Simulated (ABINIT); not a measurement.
# GaS (P6_3/mmc): G0W0 in ABINIT against the bands in the screening, part 2 of 2

How does the gap of GaS (P6_3/mmc) converge in the bands in the screening?

ABINIT 10.8.3; PBE and many-body steps on it, plane waves. Known limits of the many-body steps: not at the basis limit; exchange with frozen shells missing; no spin-orbit coupling; coarse k mesh.

So far. Step 2 (Screening, 3×3×1 mesh, 46 bands, screening to 106.1 eV): Local fields lower ε∞ by 10 %. On a Γ-centred mesh this coarse the value itself is usually too large, while a short band sum pulls it down. Step 5 (60 bands): The gap on the mesh goes from 1.65 eV to 2.74 eV, a correction of +1.09 eV.

### 6. Screening, 3×3×1 mesh, 137 bands, screening to 106.1 eV

This step: RPA screening on PBE, plane waves, norm-conserving pseudopotentials.

run.abi

```
acell 3*1.0 Angstrom
rprim 
  3.585000000019 -0.000000000004 0.000000000000
  -1.792500000006 3.104701072586 0.000000000000
  0.000000000000 0.000000000000 15.500000000000
ntypat 2
znucl 31 16
natom 8
typat 1 1 1 1 2 2 2 2
xred 
  0.333333333333 0.666666666667 0.170000000000
  0.666666666667 0.333333333333 0.670000000000
  0.333333333333 0.666666666667 0.330000000000
  0.666666666667 0.333333333333 0.830000000000
  0.333333333333 0.666666666667 0.600000000000
  0.666666666667 0.333333333333 0.100000000000
  0.333333333333 0.666666666667 0.900000000000
  0.666666666667 0.333333333333 0.400000000000
pp_dirpath "pseudos"
pseudos "Ga.upf, S.upf"
ecut 36
ngkpt 3 3 1
nshiftk 1
shiftk 0 0 0
kptopt 1
chksymbreak 0
istwfk *1
occopt 1
irdwfk 1
optdriver 3
nband 137
ecuteps 3.9
inclvkb 2
awtr 1
symchi 1
indata_prefix "in"
outdata_prefix "out"
tmpdata_prefix "tmp"
```

On the command line:

```console
$ OMP_NUM_THREADS=1 mpirun -n 8 abinit run.abi > log
```

Output:

```text
.Version 10.8.3 of ABINIT. v10.8.2 released Aug 2026.

 Symmetries : space group P6_3/m m c (#194); Bravais hP (primitive hexag.)
[... echo of the input left out ...]
== DATASET  1 ==================================================================
-   mpi_nproc: 8, omp_nthreads: 1 (-1 if OMP is not activated)

--- !DatasetInfo
iteration_state: {dtset: 1, }
dimensions: {natom: 8, nkpt: 3, mband: 137, nsppol: 1, nspinor: 1, nspden: 1, mpw: 12039, }
cutoff_energies: {ecut:  36.0, pawecutdg:  -1.0, }
[...]
--------------------------------------------------------------------------------
[... chi0 elements left out ...]
 For q-point:  0.000010 0.000020 0.000030
  dielectric constant =   9.6682
  dielectric constant without local fields =  11.0619

  Average fulfillment of the sum rule on Im[epsilon] for q-point    1 :     46.74  [%]
[... wings left out ...]
  q-point number  2        q = ( 0.333333, 0.000000, 0.000000) [r.l.u.]
--------------------------------------------------------------------------------
[... chi0 elements left out ...]
  Average fulfillment of the sum rule on Im[epsilon] for q-point    2 :     43.15  [%]

 [... 1 further q-points ...]
```

Elapsed: 84 s, on 8 MPI ranks of AMD EPYC 7R43, shared host; peak memory 2.8 GiB.

This step gave:

```
ε∞ with local fields, on this mesh, along the program's q direction : 9.668
the same without local fields                                       : 11.06
plasma frequency                                                    : 24.65 eV
plane waves in the screening matrix                                 : 393
```

### 7. 137 bands

This step: G0W0 on PBE, plane waves, norm-conserving pseudopotentials.

run.abi: that of step 6 with these lines changed.

```diff
@@ -29,8 +29,15 @@
 irdwfk 1
-optdriver 3
+optdriver 4
 nband 137
+gwcalctyp 0
+ecutsigx 36
+symsigma 1
+nkptgw 1
+kptgw 
+  0.0000000000 0.0000000000 0.0000000000
+bdgw 
+  36 40
 ecuteps 3.9
-inclvkb 2
-awtr 1
-symchi 1
+irdscr 1
+ppmodel 1
 indata_prefix "in"
```

Output:

```text
.Version 10.8.3 of ABINIT. v10.8.2 released Aug 2026.

 Symmetries : space group P6_3/m m c (#194); Bravais hP (primitive hexag.)
[... echo of the input left out ...]
== DATASET  1 ==================================================================
-   mpi_nproc: 8, omp_nthreads: 1 (-1 if OMP is not activated)

--- !DatasetInfo
iteration_state: {dtset: 1, }
dimensions: {natom: 8, nkpt: 3, mband: 137, nsppol: 1, nspinor: 1, nspden: 1, mpw: 12039, }
cutoff_energies: {ecut:  36.0, pawecutdg:  -1.0, }
[...]
38   3.710 -13.127 -15.447   1.948   0.782  -0.278 -13.418  -0.291   3.419
       39   5.361 -12.227  -7.850  -3.605   0.796  -0.257 -11.613   0.614   5.975
       40   6.061 -12.630  -8.049  -3.662   0.790  -0.265 -11.904   0.727   6.788

== END DATASET(S) ==============================================================
================================================================================

 -outvars: echo values of variables after computation  --------
           etotal      0.0000000000E+00
            nband         137
             nkpt           3
          spgroup         194
 [... the other variables as echoed above ...]

 Calculation completed.
```

It took 17 s on 8 MPI ranks; peak memory 1.9 GiB; 2.2 min of CPU time.

Numbers from this step:

```yaml
g0w0_gap_on_the_points_computed: 2.556 eV
starting_gap_on_the_mesh: 1.651 eV
k_of_the_valence_top: 0, 0, 0
k_of_the_conduction_bottom: 0, 0, 0
least_direct_g0w0_gap_on_the_computed_points: 2.556 eV
```

Against the run before, the gap moves by −0.184 eV.

### 8. Screening, 3×3×1 mesh, 267 bands, screening to 106.1 eV

This step: RPA screening on PBE, plane waves, norm-conserving pseudopotentials.

run.abi: that of step 7 with these lines changed.

```diff
@@ -29,15 +29,8 @@
 irdwfk 1
-optdriver 4
-nband 137
-gwcalctyp 0
-ecutsigx 36
-symsigma 1
-nkptgw 1
-kptgw 
-  0.0000000000 0.0000000000 0.0000000000
-bdgw 
-  36 40
+optdriver 3
+nband 267
 ecuteps 3.9
-irdscr 1
-ppmodel 1
+inclvkb 2
+awtr 1
+symchi 1
 indata_prefix "in"
```

Output:

```text
.Version 10.8.3 of ABINIT. v10.8.2 released Aug 2026.

 Symmetries : space group P6_3/m m c (#194); Bravais hP (primitive hexag.)
[... echo of the input left out ...]
== DATASET  1 ==================================================================
-   mpi_nproc: 8, omp_nthreads: 1 (-1 if OMP is not activated)

--- !DatasetInfo
iteration_state: {dtset: 1, }
dimensions: {natom: 8, nkpt: 3, mband: 267, nsppol: 1, nspinor: 1, nspden: 1, mpw: 12039, }
cutoff_energies: {ecut:  36.0, pawecutdg:  -1.0, }
[...]
--------------------------------------------------------------------------------
[... chi0 elements left out ...]
 For q-point:  0.000010 0.000020 0.000030
  dielectric constant =   9.7116
  dielectric constant without local fields =  11.0891

  Average fulfillment of the sum rule on Im[epsilon] for q-point    1 :     63.90  [%]
[... wings left out ...]
  q-point number  2        q = ( 0.333333, 0.000000, 0.000000) [r.l.u.]
--------------------------------------------------------------------------------
[... chi0 elements left out ...]
  Average fulfillment of the sum rule on Im[epsilon] for q-point    2 :     60.43  [%]

 [... 1 further q-points ...]
```

Elapsed: 1.9 min, on 8 MPI ranks; peak memory 3.4 GiB; 15 min of CPU time.

This step gave:

* ε∞ with local fields, on this mesh, along the program's q direction: 9.712
* the same without local fields: 11.09
* plasma frequency: 24.65 eV
* plane waves in the screening matrix: 393

### 9. 267 bands

This step: G0W0 on PBE, plane waves, norm-conserving pseudopotentials.

run.abi: that of step 8 with these lines changed.

```diff
@@ -29,8 +29,15 @@
 irdwfk 1
-optdriver 3
-nband 267
+optdriver 4
+nband 137
+gwcalctyp 0
+ecutsigx 36
+symsigma 1
+nkptgw 1
+kptgw 
+  0.0000000000 0.0000000000 0.0000000000
+bdgw 
+  36 40
 ecuteps 3.9
-inclvkb 2
-awtr 1
-symchi 1
+irdscr 1
+ppmodel 1
 indata_prefix "in"
```

Output:

```text
.Version 10.8.3 of ABINIT. v10.8.2 released Aug 2026.

 Symmetries : space group P6_3/m m c (#194); Bravais hP (primitive hexag.)
[... echo of the input left out ...]
== DATASET  1 ==================================================================
-   mpi_nproc: 8, omp_nthreads: 1 (-1 if OMP is not activated)

--- !DatasetInfo
iteration_state: {dtset: 1, }
dimensions: {natom: 8, nkpt: 3, mband: 137, nsppol: 1, nspinor: 1, nspden: 1, mpw: 12039, }
cutoff_energies: {ecut:  36.0, pawecutdg:  -1.0, }
[...]
38   3.710 -13.127 -15.447   1.903   0.785  -0.274 -13.454  -0.327   3.383
       39   5.361 -12.227  -7.850  -3.688   0.797  -0.255 -11.678   0.549   5.909
       40   6.061 -12.630  -8.049  -3.745   0.790  -0.265 -11.970   0.661   6.722

== END DATASET(S) ==============================================================
================================================================================

 -outvars: echo values of variables after computation  --------
           etotal      0.0000000000E+00
            nband         137
             nkpt           3
          spgroup         194
 [... the other variables as echoed above ...]

 Calculation completed.
```

Run time: 13 s. Hardware: 8 MPI ranks; peak memory 1.9 GiB; 1.7 min of CPU time.

This step gave:

* G0W0 gap on the points computed: 2.526 eV
* starting gap on the mesh: 1.651 eV
* k of the valence top: 0, 0, 0
* k of the conduction bottom: 0, 0, 0
* least direct G0W0 gap on the computed points: 2.526 eV

Against the run before, the gap moves by −0.030 eV.

### 10. The runs together

Times are wall times on 8 MPI ranks of AMD EPYC 7R43, shared host, good to a factor of about two. A run's time includes the screening step that it read.

| run | mesh | bands | screening cutoff (eV) | DFT gap (eV) | gap on the mesh (eV) | direct (eV) | ε∞ used | time |
| --- | --- | --- | --- | --- | --- | --- | --- | --- |
| 46 bands | 3×3×1 | 137 | 106.1 | 1.651 | 3.193 | 3.193 | 9.06 | 26 s |
| 60 bands | 3×3×1 | 137 | 106.1 | 1.651 | 2.740 | 2.740 | 9.53 | 31 s |
| 137 bands | 3×3×1 | 137 | 106.1 | 1.651 | 2.556 | 2.556 | 9.67 | 1.7 min |
| 267 bands | 3×3×1 | 137 | 106.1 | 1.651 | 2.526 | 2.526 | 9.71 | 2.1 min |

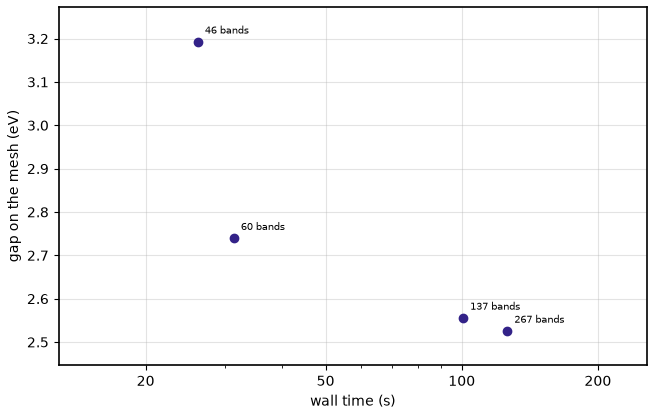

Result against wall time.

### 11. Outcome

| Quantity | Value |
| --- | --- |
| 46 bands | 3.193 eV |
| 60 bands | 2.740 eV |
| 137 bands | 2.556 eV |
| 267 bands | 2.526 eV |
| known limits | not at the basis limit; exchange with frozen shells missing; no spin-orbit coupling; coarse k mesh |

**Reading.** The setting moved: bands in the screening. From 46 bands to 267 bands the gap moves by −0.67 eV, for 4.8 times the time. The last step still moves it by −0.030 eV. Bands and screening cutoff are coupled, so a series along one setting does not show full convergence. Bands and cutoff are finite, so the gap is not at the basis limit. The miss can reach some tenths of an eV and take either sign; the mesh is an error of its own. In the G0W0 runs levels were corrected at 1 k point alone, so a gap called «on the mesh» is the least over those, and an edge elsewhere would be missed. The 3×3×1 mesh is coarse for this cell, which bears on the long-range parts of exchange and screening. The norm-conserving file of at least one element keeps a d shell over frozen s and p shells of the same row. Exchange with those shells is missing from the self-energy, an error of 0.3 to 0.9 eV in cases checked, whose sign depends on which edge lies on those atoms. The many-body steps are scalar-relativistic: spin-orbit coupling is not in them.

[Paths, hosts, dates, memory and timing lines, banners, echoed tables and standing remarks are left out of the program output.]

[Logs are printed without paths, hosts, clocks, repeated set-up lines and the standing remarks that a program may print on its own settings, such as how far it seeks lower states.]

[Runs of the session that timed out or met a known fault of the program may be left out.]

[Hosts, paths, dates, database ids (printed as entryN), source tags and the programs' standing remarks are cut or masked in the printed files.]

[G0W0 gaps are taken among the corrected bands and points alone; a level outside them can change the order at an edge.]

[Where the unnamed code stands beside ABINIT at settings called matched, ABINIT's density can come from a denser mesh and the files from another edition; pairs whose starting gaps differed by over 0.03 eV were left out, so agreement reads better than it is.]
